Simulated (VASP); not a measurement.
# Bands of SnPt₃ along high-symmetry lines, by element

SnPt₃ in the cubic space group Pm3̄m; a = 4.053 Å. Calculated in VASP with the LDA functional (8 × 8 × 8 k-points). The size of the dots shows how much of each state lies on each element, as shares of the weight projected on atoms.

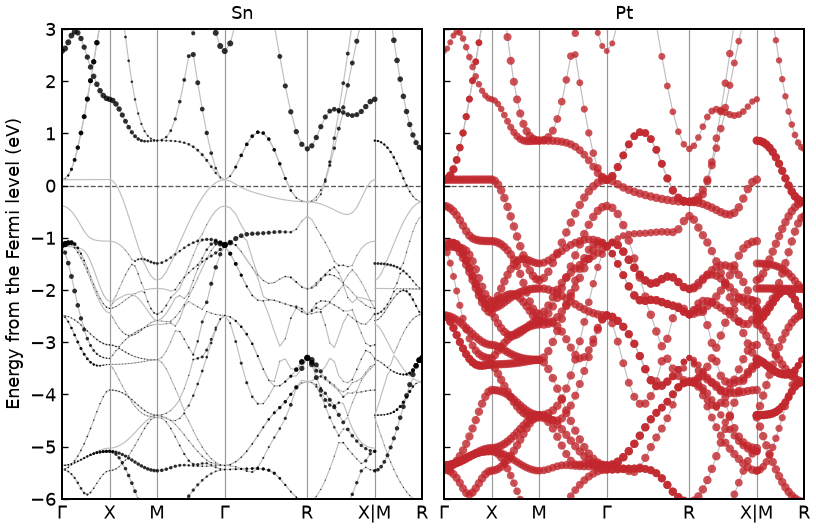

Within 0.3 eV of the Fermi level the states on these lines have 98 % of their weight on Pt and 2 % on Sn. Spin–orbit coupling is left out; with Pt and Sn in the crystal it would split and shift some of these bands, gaps included.

Run time: 15 s on 4 MPI ranks of Intel Xeon 6975P-C (Granite Rapids), shared host (VASP, SCF and bands, LDA, SnPt3, 4 atoms, k-mesh 8×8×8, cutoff 400 eV).
